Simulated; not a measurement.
# MgO: relaxing cell and atoms

Aim: for MgO, 3 runs in a chain (relaxing cell and atoms).

Program: an electronic-structure code. Level of theory: DFT r2SCAN, scalar-relativistic, plane waves, PAW. These are calculated values, not measurements.

**The experiment to reproduce.**

“Disentangling orbital and spin exchange interactions for Co^2+ on a rocksalt lattice”, 2018, arxiv:1807.05012 reports, for a powder of MgO at 300 K: lattice constant a 4.2118 ± 0.0001 Å.

The runs below are set against these values where they give the same quantity.

### 1 Starting point

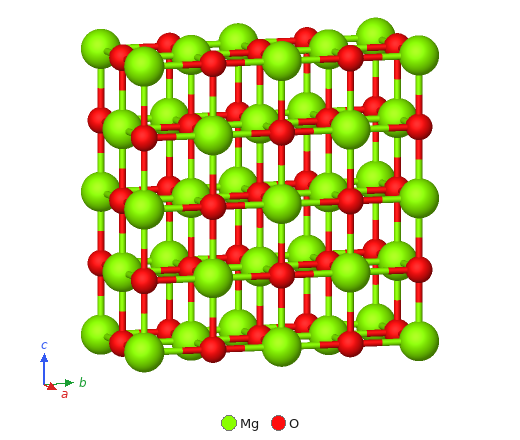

Start, viewed slightly off an axis; magnesium green, oxygen red. 1×2×2 cells are drawn. Atoms on the faces are drawn again on the opposite ones.

Coordinates:

```cif
data_structure
_symmetry_space_group_name_H-M 'Fm-3m'
_symmetry_Int_Tables_number 225
_cell_length_a 4.2100
_cell_length_b 4.2100
_cell_length_c 4.2100
_cell_angle_alpha 90.000
_cell_angle_beta 90.000
_cell_angle_gamma 90.000
_cell_volume 74.62
loop_
_atom_site_label
_atom_site_type_symbol
_atom_site_symmetry_multiplicity
_atom_site_Wyckoff_symbol
_atom_site_fract_x
_atom_site_fract_y
_atom_site_fract_z
_atom_site_occupancy
Mg1 Mg 4 a 0.00000 0.00000 0.00000 1
O1 O 4 b 0.50000 0.00000 0.00000 1
```

### 2 Relaxing cell and atoms: MgO, no spin

File input.yaml:

```yaml
crystal:
  lattice:
    - [4.21, 0.0, 0.0]
    - [0.0, 4.21, 0.0]
    - [0.0, 0.0, 4.21]
  atoms:
    - { symbol: Mg, position: [0.0, 0.0, 0.0] }
    - { symbol: Mg, position: [0.0, 0.5, 0.5] }
    - { symbol: Mg, position: [0.5, 0.0, 0.5] }
    - { symbol: Mg, position: [0.5, 0.5, 0.0] }
    - { symbol: O, position: [0.5, 0.0, 0.0] }
    - { symbol: O, position: [0.5, 0.5, 0.5] }
    - { symbol: O, position: [0.0, 0.0, 0.5] }
    - { symbol: O, position: [0.0, 0.5, 0.0] }
scf:
  occupations: { method: methfessel_paxton, width: 0.1 }
output:
  forces: true
  stress: true
  eigenvalues: true
  write_density: true
  write_potential: true
  elf: true
  volumetric_format: npy
kpoints:
  mp_grid: { grid: [8, 8, 8] }
hamiltonian:
  xc: r2scan
relax:
  f_tol: 0.01
  adjacent_minimum: "off"
  cell: { stress_tol: 0.05, fix: [shape] }
```

Launch:

```bash
$ dft run input.yaml --threads 4 --pin off --max-ram 14336MiB --backend cpu --events-out ev --progress --plain --runs-dir out
```

The program printed (excerpt; [...] marks lines left out):

```text
Warning: RAYON_NUM_THREADS=4 ignored (pool sized by the plan → 4); use --threads N
[...]
Pseudopotentials: kind: paw
Pseudopotential: Mg, paw, valence charge 10, recommended cutoff 500 eV (meta_gga), Mg.paw
Pseudopotential: O, paw, valence charge 6, recommended cutoff 500 eV (meta_gga), O.paw
Functional definition: r2SCAN
[...]
Crystal: 8 atoms, lattice volume = 74.618 Å³
Basis set: ecut = 500 eV, 1863 PW (Γ), exchange–correlation on 128×128×128 points (64 copies of the dense FFT grid, shifted against one another)
Bands: 40, of which v1, the nominal top of the filled ones, is band 32 counted from 1 (31 counted from 0)
Symmetry: 192 space group operations
Space group: Fm-3m (ITA 225), of the structure as read, at distance tolerance 4.2e-5 Å
k-points: 35 of 512
[...]
SCF iter   1: F=—  HF=-9993.005129 eV  |F-HF|=—  |Δ(HF+E_count)|=         —  Δρ=9.78e-3  dr2=4.17e-2  dr2_τ=2.84e-1  ethr=1.77e-3  ⟨swp⟩=5.8  Hψ=5837  notcnv=0  defer=1
[...]
relax step   1: F+E_penalty+E_count = -9993.33941702 eV  Δ(F+E_penalty+E_count) = +0.000e0 eV  max|allowed force component| = 6.939e-29 eV/Å  Δτ_max = 0.0000 Å  P = -0.654 GPa  Ω = 74.618 Å³  fix = [alpha, beta, gamma, b/a, c/a]  (7 SCF iters, dr2 threshold 1.00e-7 eV, accepted)
[...]
  atom   2  Mg    -0.00000000    -0.00000000     0.00000000
  atom   3  Mg    -0.00000000    -0.00000000     0.00000000
  atom   4  Mg     0.00000000    -0.00000000     0.00000000
  atom   5  O     -0.00000000    -0.00000000     0.00000000
  atom   6  O     -0.00000000    -0.00000000    -0.00000000
  atom   7  O     -0.00000000     0.00000000     0.00000000
  atom   8  O      0.00000000     0.00000000     0.00000000
[...]
--- Stress (GPa, compression-positive) ---
        0.002507      -0.000000       0.000000
        0.000000       0.002507       0.000000
       -0.000000       0.000000       0.002507
  P = ⅓ Tr σ = 0.0025 GPa (0.025 kbar)
--- Band table (eV; the first three rows and the last of 35) ---
[...]
--- Relaxed structure (3 steps of the walk, 3 accepted, 1 SCFs on fresh bases) ---
  F+E_penalty+E_count = -9993.33999382 eV   max|allowed force component| = 2.987e-29 eV/Å   (the final SCF, on the basis selected at the relaxed cell)
  cell:  # Å, volume = 74.3229 Å³
    - [4.204434332095756, -5.3853518777967754e-98, -6.9628768483107916e-99]
    - [-5.3853518777967754e-98, 4.204434332095756, 0.0]
    - [-6.9628768483107916e-99, 0.0, 4.204434332095756]
  atoms:
    - { symbol: Mg, position: [1.0088961807433398e-36, -6.3288690317744e-38, -1.6566745401929114e-37] }
    - { symbol: Mg, position: [8.00415789128635e-37, 0.5, 0.5] }
    - { symbol: Mg, position: [0.5, 2.606004894758536e-38, 0.5] }
    - { symbol: Mg, position: [0.5, 0.5, 7.259585063796151e-38] }
    - { symbol: O, position: [0.5, 8.562587512370865e-38, 1.396074050841753e-37] }
    - { symbol: O, position: [0.5, 0.5, 0.5] }
    - { symbol: O, position: [-9.567760828382551e-37, 2.047575274524027e-37, 0.5] }
    - { symbol: O, position: [-9.567760828311041e-37, 0.5, -3.536720929796894e-38] }
```

Wall time 5.2 s (4 threads of AMD EPYC 9R45 (Zen 5), shared host); peak memory 0.62 GiB.

Step by step:

```csv
step,energy from step 1 (eV/cell),largest force component (eV/Å),pressure (GPa),volume (Å³)
1,0.0000,0.0000,-0.65,74.62
2,-0.0005,0.0000,-0.37,74.49
3,-0.0008,0.0000,0.00,74.32
4,-0.0006,0.0000,0.00,74.32
```

Step 1 is the start. Step 4 repeats the geometry before it on a plane-wave basis chosen anew for that cell, so its energy need not be comparable with the rows above.

|  | before | after | change |
| --- | --- | --- | --- |
| a (Å) | 4.210 | 4.204 | -0.1 % |
| b (Å) | 4.210 | 4.204 | -0.1 % |
| c (Å) | 4.210 | 4.204 | -0.1 % |
| volume (Å³/atom) | 9.33 | 9.29 | -0.4 % |
| shortest distance (Å) | 2.105 | 2.102 | -0.1 % |
| space group (0.01 Å) | Fm-3m | Fm-3m | same |

The run keeps the 192 symmetry operations of the start, so it could not have lowered the symmetry.

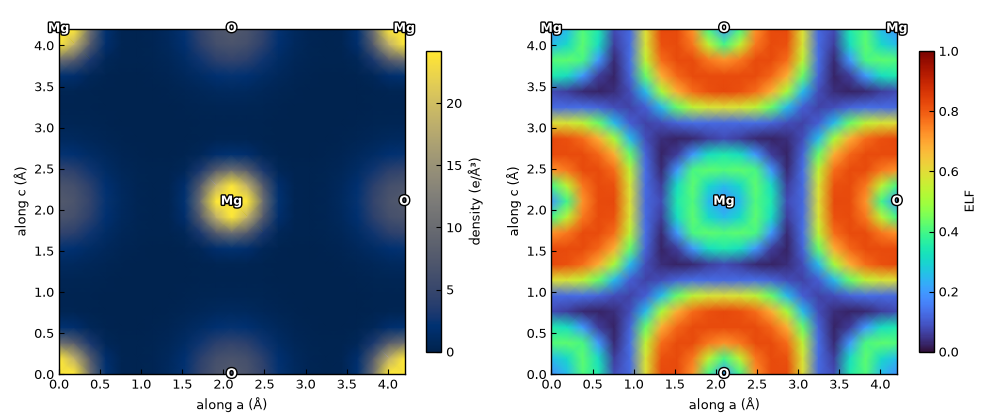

Density (left) and ELF (right) in a lattice plane of the grid's cell (edges 4.20 and 4.20 Å, at 0.000 of the third edge), which holds Mg and O. Only atoms in the plane are labelled; the density scale stops at 24.19 e/Å³. Both are smooth fields of the valence electrons: close to the nuclei they are not physical.

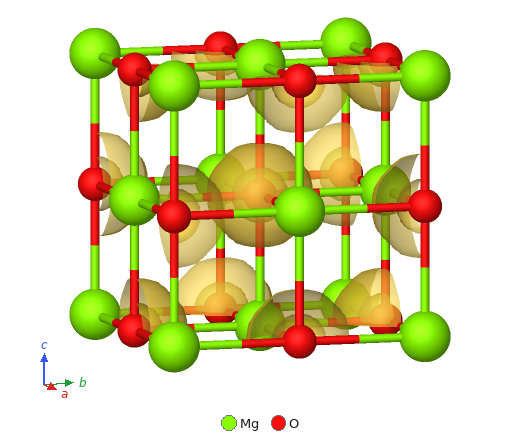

Surface of ELF = 0.77, drawn in one cell.

The highest ELF values outside the cores: 0.83 in the shell around O, 0.7 Å from O.

### 3 Relaxing cell and atoms

It takes the final geometry of step 2: the cell is strained.

input.yaml: that of step 2 with these lines changed.

```diff
@@ -2,5 +2,5 @@
   lattice:
-    - [4.21, 0.0, 0.0]
-    - [0.0, 4.21, 0.0]
-    - [0.0, 0.0, 4.21]
+    - [4.1750032918, 0.0, 0.0]
+    - [0.0, 4.1750032918, 0.0]
+    - [0.0, 0.0, 4.2220929563]
   atoms:
@@ -20,6 +20,2 @@
   eigenvalues: true
-  write_density: true
-  write_potential: true
-  elf: true
-  volumetric_format: npy
 kpoints:
@@ -31,2 +27,2 @@
   adjacent_minimum: "off"
-  cell: { stress_tol: 0.05, fix: [shape] }
+  cell: { stress_tol: 0.05, fix: [a, b, angles] }
```

Launch:

```bash
$ dft run input.yaml --threads 4 --pin off --max-ram 14336MiB --backend cpu --events-out ev --progress --plain --runs-dir out
```

The program printed (excerpt; [...] marks lines left out):

```text
Warning: RAYON_NUM_THREADS=4 ignored (pool sized by the plan → 4); use --threads N
[...]
[... 4 set-up lines as earlier in the session ...]
[...]
Crystal: 8 atoms, lattice volume = 73.594 Å³
Basis set: ecut = 500 eV, 1871 PW (Γ), exchange–correlation on 128×128×128 points (64 copies of the dense FFT grid, shifted against one another)
Bands: 40, of which v1, the nominal top of the filled ones, is band 32 counted from 1 (31 counted from 0)
Symmetry: 64 space group operations
Space group: I4/mmm (ITA 139), of the structure as read, at distance tolerance 4.2e-5 Å
k-points: 75 of 512
[...]
--- Stress (GPa, compression-positive) ---
        2.561681      -0.000000      -0.000000
        0.000000       2.561681      -0.000000
        0.000000      -0.000000       0.045475
  P = ⅓ Tr σ = 1.7229 GPa (17.229 kbar)
--- Band table (eV; the first three rows and the last of 75) ---
[...]
--- Relaxed structure (1 steps of the walk, 1 accepted, 1 SCFs on fresh bases) ---
  F+E_penalty+E_count = -9993.33187618 eV   max|allowed force component| = 3.430e-29 eV/Å   (the final SCF, on the basis selected at the relaxed cell)
  cell:  # Å, volume = 73.5938 Å³
    - [4.1750032918, 0.0, 0.0]
    - [0.0, 4.1750032918, 0.0]
    - [0.0, 0.0, 4.2220929563]
  atoms:
    - { symbol: Mg, position: [0.0, 0.0, 0.0] }
    - { symbol: Mg, position: [0.0, 0.5, 0.49999999999999994] }
    - { symbol: Mg, position: [0.5, 0.0, 0.49999999999999994] }
    - { symbol: Mg, position: [0.5, 0.5, 0.0] }
    - { symbol: O, position: [0.5, 0.0, 0.0] }
    - { symbol: O, position: [0.5, 0.5, 0.49999999999999994] }
    - { symbol: O, position: [0.0, 0.0, 0.49999999999999994] }
    - { symbol: O, position: [0.0, 0.5, 0.0] }
```

Run time: 5.2 s. Hardware: 4 threads of AMD EPYC 9R45 (Zen 5), shared host; peak memory 0.68 GiB.

The steps of the relaxation:

| step | energy from step 1 (eV/cell) | largest force component (eV/Å) | pressure (GPa) | volume (Å³) |
| --- | --- | --- | --- | --- |
| 1 | 0.0000 | 0.0000 | 1.72 | 73.59 |
| 2 | 0.0000 | 0.0000 | 1.72 | 73.59 |

Step 1 is the start. Step 2 repeats the geometry before it on a plane-wave basis chosen anew for that cell, so its energy need not be comparable with the rows above.

|  | before | after | change |
| --- | --- | --- | --- |
| a (Å) | 4.175 | 4.175 | 0.0 % |
| b (Å) | 4.175 | 4.175 | 0.0 % |
| c (Å) | 4.222 | 4.222 | 0.0 % |
| volume (Å³/atom) | 9.20 | 9.20 | 0.0 % |
| shortest distance (Å) | 2.088 | 2.088 | 0.0 % |
| space group (0.01 Å) | I4/mmm | I4/mmm | same |

Forces and stress were held to the start's 64 operations: a distortion of lower symmetry was not tested.

### 4 Relaxing cell and atoms

It takes the final geometry of step 2: the cell is strained.

input.yaml: that of step 3 with these lines changed.

```diff
@@ -2,5 +2,5 @@
   lattice:
-    - [4.1750032918, 0.0, 0.0]
-    - [0.0, 4.1750032918, 0.0]
-    - [0.0, 0.0, 4.2220929563]
+    - [4.2212520694, 0.0, 0.0]
+    - [0.0, 4.2212520694, 0.0]
+    - [0.0, 0.0, 4.1943436897]
   atoms:
```

Launch:

```bash
$ dft run input.yaml --threads 4 --pin off --max-ram 14336MiB --backend cpu --events-out ev --progress --plain --runs-dir out
```

The program printed (excerpt; [...] marks lines left out):

```text
Warning: RAYON_NUM_THREADS=4 ignored (pool sized by the plan → 4); use --threads N
[...]
[... 4 set-up lines as earlier in the session ...]
[...]
Crystal: 8 atoms, lattice volume = 74.739 Å³
Basis set: ecut = 500 eV, 1903 PW (Γ), exchange–correlation on 128×128×128 points (64 copies of the dense FFT grid, shifted against one another)
Bands: 40, of which v1, the nominal top of the filled ones, is band 32 counted from 1 (31 counted from 0)
[... 2 set-up lines as earlier in the session ...]
k-points: 75 of 512
[...]
       -0.000000       0.000000      -0.001420
  P = ⅓ Tr σ = -0.9043 GPa (-9.043 kbar)
--- Band table (eV; the first three rows and the last of 75) ---
[...]
--- Relaxed structure (1 steps of the walk, 1 accepted, 1 SCFs on fresh bases) ---
  F+E_penalty+E_count = -9993.33747837 eV   max|allowed force component| = 8.315e-29 eV/Å   (the final SCF, on the basis selected at the relaxed cell)
  cell:  # Å, volume = 74.7389 Å³
    - [4.2212520694, 0.0, 0.0]
    - [0.0, 4.2212520694, 0.0]
    - [0.0, 0.0, 4.1943436897]
  atoms:
    - { symbol: Mg, position: [0.0, 0.0, 0.0] }
    - { symbol: Mg, position: [0.0, 0.49999999999999994, 0.49999999999999994] }
    - { symbol: Mg, position: [0.49999999999999994, 0.0, 0.49999999999999994] }
    - { symbol: Mg, position: [0.49999999999999994, 0.49999999999999994, 0.0] }
    - { symbol: O, position: [0.49999999999999994, 0.0, 0.0] }
    - { symbol: O, position: [0.49999999999999994, 0.49999999999999994, 0.49999999999999994] }
    - { symbol: O, position: [0.0, 0.0, 0.49999999999999994] }
    - { symbol: O, position: [0.0, 0.49999999999999994, 0.0] }
```

It took 5.3 s on 4 threads of AMD EPYC 9R45 (Zen 5), shared host; peak memory 0.69 GiB.

The steps of the relaxation:

```csv
step,E - E(step 1) (eV/cell),largest force component (eV/Å),pressure (GPa),volume (Å³)
1,0.0000,0.0000,-0.90,74.74
2,0.0000,0.0000,-0.90,74.74
```

Step 1 is the start. Step 2 repeats the geometry before it on a plane-wave basis chosen anew for that cell, so its energy need not be comparable with the rows above.

|  | before | after | change |
| --- | --- | --- | --- |
| a (Å) | 4.221 | 4.221 | 0.0 % |
| b (Å) | 4.221 | 4.221 | 0.0 % |
| c (Å) | 4.194 | 4.194 | 0.0 % |
| volume (Å³/atom) | 9.34 | 9.34 | 0.0 % |
| shortest distance (Å) | 2.097 | 2.097 | 0.0 % |
| space group (0.01 Å) | I4/mmm | I4/mmm | same |

The run keeps the 64 symmetry operations of the start, so it could not have lowered the symmetry.

### 5 Summary of results

| step | volume (Å³/atom) | pressure (GPa) | energy above the lowest (meV/atom) | gap on the mesh (eV) | time |
| --- | --- | --- | --- | --- | --- |
| 2 | 9.29 | 0.0 | 0.0 | 5.68 | 5.2 s |
| 3 | 9.20 | 1.7 | 1.0 | 5.77 | 5.2 s |
| 4 | 9.34 | -0.9 | 0.3 | 5.62 | 5.3 s |

| quantity | value |
| --- | --- |
| relaxed cell, step 2 | a = 4.204 Å, b = 4.204 Å, c = 4.204 Å, α = 90.00°, β = 90.00°, γ = 90.00° |

**Reading.** Against the measured lattice constant a of MgO, 4.2118 Å (300 K; powder; “Disentangling orbital and spin exchange interactions for Co^2+ on a rocksalt lattice”, 2018, arxiv:1807.05012), the calculated 4.204 Å is off by -0.2 %. 4 values of this kind are on record (4.2118 to 4.21322 Å); this one was drawn at random among those near their median, those with a stated uncertainty first. That is the cell relaxed with r2SCAN, without thermal expansion or zero-point motion.

These are semilocal Kohn-Sham gaps, which aren't the measured quantity. Such gaps usually fall short of the measured ones.
